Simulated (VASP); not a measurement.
# MoS₂: crystal structure

Molybdenite (MoS₂), hexagonal, space group P6₃/mmc (No. 194), a = 3.125 Å and c = 12.017 Å. The picture shows the structure after relaxing cell and atoms with PBEsol in VASP.

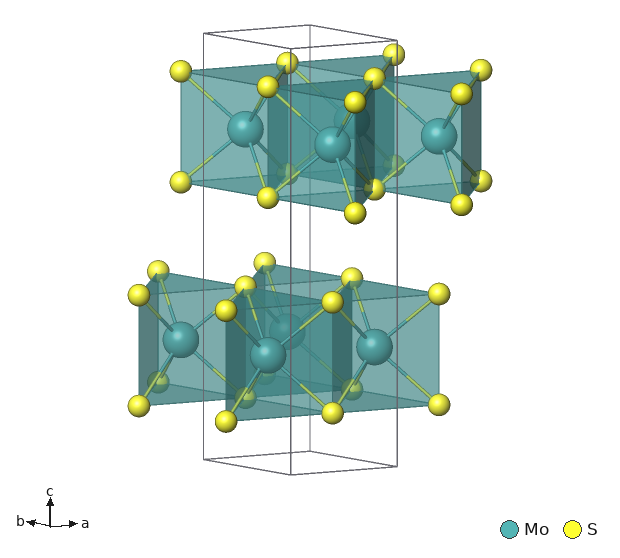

The Mo atoms sit inside the shaded polyhedra. The frame is the conventional cell. Atoms beyond the cell are drawn where they complete the neighbours of those inside.

Each Mo has six S neighbours, 2.39 Å away, at the corners of a trigonal prism. The MoS₆ trigonal prisms share edges with one another. Each S is bound to three Mo. The bonds drawn link the atoms into layers; none run from one layer to the next.

With 2 formula units in a cell of 101.7 Å³ the density is 5.23 g/cm³.

The run (VASP, cell relaxation, PBEsol, MoS2, 6 atoms, k-mesh 9×9×2, cutoff 260 eV) took 32 s on 8 MPI ranks of Intel Xeon Platinum 8259CL at 2.50GHz (Skylake/Cascade Lake), shared host.
